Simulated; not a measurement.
# GaF (triplet): PBE, r2SCAN, PBE0, B3LYP, wB97X-V, wB97M-V over vertical spin and charge gaps, cc-pVDZ

Aim: run GaF (triplet) with these functionals over vertical spin and charge gaps, and hold them against the top wave-function level at the same points.

Program: an electronic-structure code, Gaussian basis. Level of theory: cc-pVDZ, all electrons in the functionals. These are calculated values, not measurements.

To be run: PBE, r2SCAN, PBE0, B3LYP, wB97X-V, wB97M-V, at charge 0, triplet; charge 0, singlet; charge 0, quintet; charge 1, doublet; charge 1, quartet (not every functional at every point).

28 further runs of the same task are left out: 12 for a known fault of the program, 6 that didn't finish, 10 set aside as unsound or not needed.

**1. The geometry**

The geometry is a PBE0/def2-TZVP stationary point (not a proven minimum). No spin-orbit coupling is included. The filled d shell of Ga may be among the frozen orbitals whatever the setting's name suggests; the logs give the count.

2 atoms, charge 0, spin multiplicity 3.

Atoms are counted from 1 here; the program's logs count them from 0.

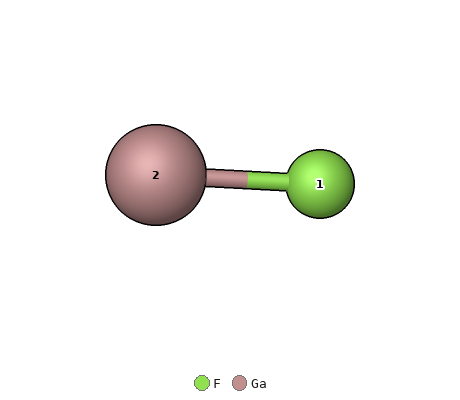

The structure; fluorine green, gallium pink; atoms are numbered from 1 in the order of the file.

Geometry (Å):

```xyz
2
charge 0, multiplicity 3
F     0.0000    0.0000    0.0000
Ga    0.0000    0.0000    1.7637
```

No dispersion term is added; wB97X-V, wB97M-V hold VV10 nonlocal correlation. B3LYP takes the VWN-RPA correlation.

The geometry shown and the zero of energy belong to the point charge 0, triplet. The yardstick, UCCSD(T), and other wave-function levels (R restricted, U unrestricted, valence and pair active spaces) come from earlier runs.

**2. PBE, charge 0, triplet**

in.yaml reads:

```yaml
crystal:
  periodic: [false, false, false]
  atoms:
    - {symbol: F, position_ang: [0.000000, 0.000000, 0.000000]}
    - {symbol: Ga, position_ang: [0.000000, 0.000000, 1.763700]}
basis:
  gaussian: {orbitals: cc-pVDZ}
magnetization: {spin_polarized: true, initial_magnetization: 2}
hamiltonian: {xc: {name: PBE}}
output: {orbitals: {seedname: orbitals}}
```

Launch:

```bash
dft run in.yaml --threads 1 --pin off --events-out ev --progress --plain --max-ram 2393MiB
```

Standard output, cut to the lines that bear on the results:

```text
Functional definition: PBE
  name "PBE"
  cite "Perdew, Burke & Ernzerhof, Phys. Rev. Lett. 77, 3865 (1996) doi:10.1103/PhysRevLett.77.3865"
  parent pbe
[...]
458 factors; integrals over basis functions are off by at most 9.0e-4 eV
[...]
mean field -55081.00293663 eV, -2024.1895226764 hartree, gradient 1.5e-5 eV, S^2 2.001674; 7 other end points of the search recorded, 0 dependent functions left out
reference -55081.00296810 eV, -2024.1895238328 hartree; 21, 19 occupied and 20, 22 virtual orbitals, 458 factors
Total energy: -55081.00296810 eV, -2024.1895238328 hartree
```

It took 18 s on 1 thread of Intel Xeon at 2.50GHz, shared host.

From the report: ⟨S²⟩ of the determinant 2.002 (pure triplet: 2.00).

**3. PBE, charge 0, singlet**

Edit in.yaml of step 2 so:

```diff
@@ -7,3 +7,2 @@
   gaussian: {orbitals: cc-pVDZ}
-magnetization: {spin_polarized: true, initial_magnetization: 2}
 hamiltonian: {xc: {name: PBE}}
```

Same command.

Standard output, cut to the lines that bear on the results:

```text
Functional definition: PBE
  name "PBE"
  cite "Perdew, Burke & Ernzerhof, Phys. Rev. Lett. 77, 3865 (1996) doi:10.1103/PhysRevLett.77.3865"
  parent pbe
[...]
458 factors; integrals over basis functions are off by at most 9.0e-4 eV
[...]
mean field -55084.98650456 eV, -2024.3359160977 hartree, gradient 3.7e-5 eV, S^2 0.000000; 0 other end points of the search recorded, 0 dependent functions left out
reference -55084.98653343 eV, -2024.3359171586 hartree; 20, 20 occupied and 21, 21 virtual orbitals, 458 factors
Total energy: -55084.98653343 eV, -2024.3359171586 hartree
```

Run time: 4.8 s. Hardware: 1 thread of Intel Xeon at 2.50GHz, shared host.

From charge 0, triplet: -3.984 eV.

**4. PBE, charge 0, quintet**

Edit in.yaml of step 3 so:

```diff
@@ -7,2 +7,3 @@
   gaussian: {orbitals: cc-pVDZ}
+magnetization: {spin_polarized: true, initial_magnetization: 4}
 hamiltonian: {xc: {name: PBE}}
```

Launched as before.

Standard output, cut to the lines that bear on the results:

```text
Functional definition: PBE
  name "PBE"
  cite "Perdew, Burke & Ernzerhof, Phys. Rev. Lett. 77, 3865 (1996) doi:10.1103/PhysRevLett.77.3865"
  parent pbe
[...]
458 factors; integrals over basis functions are off by at most 9.0e-4 eV
[...]
mean field -55073.23365768 eV, -2023.9040069414 hartree, gradient 3.7e-5 eV, S^2 6.001954; 4 other end points of the search recorded, 0 dependent functions left out
reference -55073.23368789 eV, -2023.9040080513 hartree; 22, 18 occupied and 19, 23 virtual orbitals, 458 factors
Total energy: -55073.23368789 eV, -2023.9040080513 hartree
```

It took 7 s on 1 thread of Intel Xeon at 2.50GHz, shared host.

From the report: ⟨S²⟩ of the determinant 6.002 (pure quintet: 6.00).

From charge 0, triplet: +7.769 eV.

**5. PBE, charge 1, doublet**

Edit in.yaml of step 4 so:

```diff
@@ -7,3 +7,4 @@
   gaussian: {orbitals: cc-pVDZ}
-magnetization: {spin_polarized: true, initial_magnetization: 4}
+total_charge: 1
+magnetization: {spin_polarized: true, initial_magnetization: 1}
 hamiltonian: {xc: {name: PBE}}
```

Launched as before.

Standard output, cut to the lines that bear on the results:

```text
Functional definition: PBE
  name "PBE"
  cite "Perdew, Burke & Ernzerhof, Phys. Rev. Lett. 77, 3865 (1996) doi:10.1103/PhysRevLett.77.3865"
  parent pbe
[...]
458 factors; integrals over basis functions are off by at most 9.0e-4 eV
[...]
mean field -55074.66501097 eV, -2023.9566082042 hartree, gradient 3.2e-5 eV, S^2 0.751992; 0 other end points of the search recorded, 0 dependent functions left out
reference -55074.66504220 eV, -2023.9566093522 hartree; 20, 19 occupied and 21, 22 virtual orbitals, 458 factors
Total energy: -55074.66504220 eV, -2023.9566093522 hartree
```

Run time: 6.6 s. Hardware: 1 thread of Intel Xeon at 2.50GHz, shared host.

From the report: ⟨S²⟩ of the determinant 0.752 (pure doublet: 0.75).

From charge 0, triplet: +6.338 eV.

**6. PBE, charge 1, quartet**

Edit in.yaml of step 5 so:

```diff
@@ -8,3 +8,3 @@
 total_charge: 1
-magnetization: {spin_polarized: true, initial_magnetization: 1}
+magnetization: {spin_polarized: true, initial_magnetization: 3}
 hamiltonian: {xc: {name: PBE}}
```

Same command.

Standard output, cut to the lines that bear on the results:

```text
Functional definition: PBE
  name "PBE"
  cite "Perdew, Burke & Ernzerhof, Phys. Rev. Lett. 77, 3865 (1996) doi:10.1103/PhysRevLett.77.3865"
  parent pbe
[...]
458 factors; integrals over basis functions are off by at most 9.0e-4 eV
[...]
mean field -55066.73033422 eV, -2023.6650142120 hartree, gradient 7.7e-6 eV, S^2 3.751676; 10 other end points of the search recorded, 0 dependent functions left out
reference -55066.73036915 eV, -2023.6650154960 hartree; 21, 18 occupied and 20, 23 virtual orbitals, 458 factors
Total energy: -55066.73036915 eV, -2023.6650154960 hartree
```

Wall time 17 s (1 thread of Intel Xeon at 2.50GHz, shared host).

From the report: ⟨S²⟩ of the determinant 3.752 (pure quartet: 3.75).

From charge 0, triplet: +14.273 eV.

**7. r2SCAN, charge 0, triplet**

in.yaml reads:

```yaml
crystal:
  periodic: [false, false, false]
  atoms:
    - {symbol: F, position_ang: [0.000000, 0.000000, 0.000000]}
    - {symbol: Ga, position_ang: [0.000000, 0.000000, 1.763700]}
basis:
  gaussian: {orbitals: cc-pVDZ}
magnetization: {spin_polarized: true, initial_magnetization: 2}
hamiltonian: {xc: {name: r2SCAN}}
```

Launched as before.

Standard output, cut to the lines that bear on the results:

```text
Functional definition: r2SCAN
  name "r2SCAN"
  cite "Furness, Kaplan, Ning, Perdew & Sun, J. Phys. Chem. Lett. 11, 8208 (2020) doi:10.1021/acs.jpclett.0c02405"
  cite "Furness, Kaplan, Ning, Perdew & Sun, J. Phys. Chem. Lett. 11, 9248 (2020) doi:10.1021/acs.jpclett.0c03077"
  parent r2scan
[...]
458 factors; integrals over basis functions are off by at most 9.0e-4 eV
[...]
mean field -55090.11038863 eV, -2024.5242153643 hartree, gradient 6.7e-6 eV, S^2 2.003380; 3 other end points of the search recorded, 0 dependent functions left out
reference -55090.11040225 eV, -2024.5242158645 hartree; 21, 19 occupied and 20, 22 virtual orbitals, 458 factors
Total energy: -55090.11040225 eV, -2024.5242158645 hartree
```

Run time: 13 s. Hardware: 1 thread of Intel Xeon at 2.50GHz, shared host.

From the report: ⟨S²⟩ of the determinant 2.003 (pure triplet: 2.00).

**8. r2SCAN, charge 0, singlet**

Edit in.yaml of step 7 so:

```diff
@@ -7,3 +7,2 @@
   gaussian: {orbitals: cc-pVDZ}
-magnetization: {spin_polarized: true, initial_magnetization: 2}
 hamiltonian: {xc: {name: r2SCAN}}
```

The command is unchanged.

Standard output, cut to the lines that bear on the results:

```text
Functional definition: r2SCAN
  name "r2SCAN"
  cite "Furness, Kaplan, Ning, Perdew & Sun, J. Phys. Chem. Lett. 11, 8208 (2020) doi:10.1021/acs.jpclett.0c02405"
  cite "Furness, Kaplan, Ning, Perdew & Sun, J. Phys. Chem. Lett. 11, 9248 (2020) doi:10.1021/acs.jpclett.0c03077"
  parent r2scan
[...]
458 factors; integrals over basis functions are off by at most 9.0e-4 eV
[...]
mean field -55093.88261924 eV, -2024.6628422820 hartree, gradient 3.0e-5 eV, S^2 0.000000; 0 other end points of the search recorded, 0 dependent functions left out
reference -55093.88262810 eV, -2024.6628426076 hartree; 20, 20 occupied and 21, 21 virtual orbitals, 458 factors
Total energy: -55093.88262810 eV, -2024.6628426076 hartree
```

It took 8.1 s on 1 thread of Intel Xeon at 2.50GHz, shared host.

From charge 0, triplet: -3.772 eV.

**9. r2SCAN, charge 0, quintet**

Edit in.yaml of step 8 so:

```diff
@@ -7,2 +7,4 @@
   gaussian: {orbitals: cc-pVDZ}
+magnetization: {spin_polarized: true, initial_magnetization: 4}
 hamiltonian: {xc: {name: r2SCAN}}
+output: {forces: true}
```

Launched as before.

Standard output, cut to the lines that bear on the results:

```text
Functional definition: r2SCAN
  name "r2SCAN"
  cite "Furness, Kaplan, Ning, Perdew & Sun, J. Phys. Chem. Lett. 11, 8208 (2020) doi:10.1021/acs.jpclett.0c02405"
  cite "Furness, Kaplan, Ning, Perdew & Sun, J. Phys. Chem. Lett. 11, 9248 (2020) doi:10.1021/acs.jpclett.0c03077"
  parent r2scan
[...]
458 factors; integrals over basis functions are off by at most 9.0e-4 eV
[...]
mean field -55082.76990840 eV, -2024.2544576913 hartree, gradient 5.5e-5 eV, S^2 6.004177; 1 other end points of the search recorded, 0 dependent functions left out
[...]
reference -55082.76992097 eV, -2024.2544581533 hartree; 22, 18 occupied and 19, 23 virtual orbitals, 458 factors
Total energy: -55082.76992097 eV, -2024.2544581533 hartree
Atom 0 at     0.000000     0.000000     0.000000 Å, force    -0.000000     0.000000    -6.574710 eV/Å
Atom 1 at     0.000000     0.000000     1.763700 Å, force    -0.000000     0.000000     6.574710 eV/Å
Dipole moment:    -0.000000    -0.000000    -0.448989 e Å
```

Wall time 11 s (1 thread of Intel Xeon at 2.50GHz, shared host).

From the report: ⟨S²⟩ of the determinant 6.004 (pure quintet: 6.00).

From charge 0, triplet: +7.340 eV.

**10. r2SCAN, charge 1, doublet**

Edit in.yaml of step 9 so:

```diff
@@ -7,4 +7,4 @@
   gaussian: {orbitals: cc-pVDZ}
-magnetization: {spin_polarized: true, initial_magnetization: 4}
+total_charge: 1
+magnetization: {spin_polarized: true, initial_magnetization: 1}
 hamiltonian: {xc: {name: r2SCAN}}
-output: {forces: true}
```

The command is unchanged.

Standard output, cut to the lines that bear on the results:

```text
Functional definition: r2SCAN
  name "r2SCAN"
  cite "Furness, Kaplan, Ning, Perdew & Sun, J. Phys. Chem. Lett. 11, 8208 (2020) doi:10.1021/acs.jpclett.0c02405"
  cite "Furness, Kaplan, Ning, Perdew & Sun, J. Phys. Chem. Lett. 11, 9248 (2020) doi:10.1021/acs.jpclett.0c03077"
  parent r2scan
[...]
458 factors; integrals over basis functions are off by at most 9.0e-4 eV
[...]
mean field -55083.55078926 eV, -2024.2831545335 hartree, gradient 2.4e-5 eV, S^2 0.754826; 0 other end points of the search recorded, 0 dependent functions left out
reference -55083.55080269 eV, -2024.2831550270 hartree; 20, 19 occupied and 21, 22 virtual orbitals, 458 factors
Total energy: -55083.55080269 eV, -2024.2831550270 hartree
```

It took 11 s on 1 thread of Intel Xeon at 2.50GHz, shared host.

From the report: ⟨S²⟩ of the determinant 0.755 (pure doublet: 0.75).

From charge 0, triplet: +6.560 eV.

**11. r2SCAN, charge 1, quartet**

Edit in.yaml of step 10 so:

```diff
@@ -8,3 +8,4 @@
 total_charge: 1
-magnetization: {spin_polarized: true, initial_magnetization: 1}
+magnetization: {spin_polarized: true, initial_magnetization: 3}
 hamiltonian: {xc: {name: r2SCAN}}
+output: {forces: true}
```

The command is unchanged.

Standard output, cut to the lines that bear on the results:

```text
Functional definition: r2SCAN
  name "r2SCAN"
  cite "Furness, Kaplan, Ning, Perdew & Sun, J. Phys. Chem. Lett. 11, 8208 (2020) doi:10.1021/acs.jpclett.0c02405"
  cite "Furness, Kaplan, Ning, Perdew & Sun, J. Phys. Chem. Lett. 11, 9248 (2020) doi:10.1021/acs.jpclett.0c03077"
  parent r2scan
[...]
458 factors; integrals over basis functions are off by at most 9.0e-4 eV
[...]
mean field -55076.07580597 eV, -2024.0084539645 hartree, gradient 2.2e-6 eV, S^2 3.753556; 8 other end points of the search recorded, 0 dependent functions left out
[...]
reference -55076.07581930 eV, -2024.0084544543 hartree; 21, 18 occupied and 20, 23 virtual orbitals, 458 factors
Total energy: -55076.07581930 eV, -2024.0084544543 hartree
Atom 0 at     0.000000     0.000000     0.000000 Å, force     0.000000     0.000000    -6.203146 eV/Å
Atom 1 at     0.000000     0.000000     1.763700 Å, force     0.000000    -0.000000     6.203146 eV/Å
Dipole moment:    -0.000000    -0.000000    -0.094974 e Å
```

Wall time 48 s (1 thread of Intel Xeon at 2.50GHz, shared host).

From the report: ⟨S²⟩ of the determinant 3.754 (pure quartet: 3.75).

From charge 0, triplet: +14.035 eV.

**12. PBE0, charge 0, triplet**

in.yaml reads:

```yaml
crystal:
  periodic: [false, false, false]
  atoms:
    - {symbol: F, position_ang: [0.000000, 0.000000, 0.000000]}
    - {symbol: Ga, position_ang: [0.000000, 0.000000, 1.763700]}
basis:
  gaussian: {orbitals: cc-pVDZ}
magnetization: {spin_polarized: true, initial_magnetization: 2}
hamiltonian: {xc: {name: PBE0}}
output: {orbitals: {seedname: orbitals}}
```

Launched as before.

Standard output, cut to the lines that bear on the results:

```text
Functional definition: PBE0
  name "PBE0"
  cite "Adamo & Barone, J. Chem. Phys. 110, 6158 (1999) doi:10.1063/1.478522"
  cite "Perdew, Burke & Ernzerhof, Phys. Rev. Lett. 77, 3865 (1996) doi:10.1103/PhysRevLett.77.3865"
  parent pbe
[...]
458 factors; integrals over basis functions are off by at most 9.0e-4 eV
[...]
mean field -55082.07610801 eV, -2024.2289609972 hartree, gradient 1.2e-5 eV, S^2 2.002710; 0 other end points of the search recorded, 0 dependent functions left out
reference -55082.07613201 eV, -2024.2289618791 hartree; 21, 19 occupied and 20, 22 virtual orbitals, 458 factors
Total energy: -55082.07613201 eV, -2024.2289618791 hartree
```

Run time: 7 s. Hardware: 1 thread of Intel Xeon at 2.50GHz, shared host.

From the report: ⟨S²⟩ of the determinant 2.003 (pure triplet: 2.00).

[end of part 1 of 3]
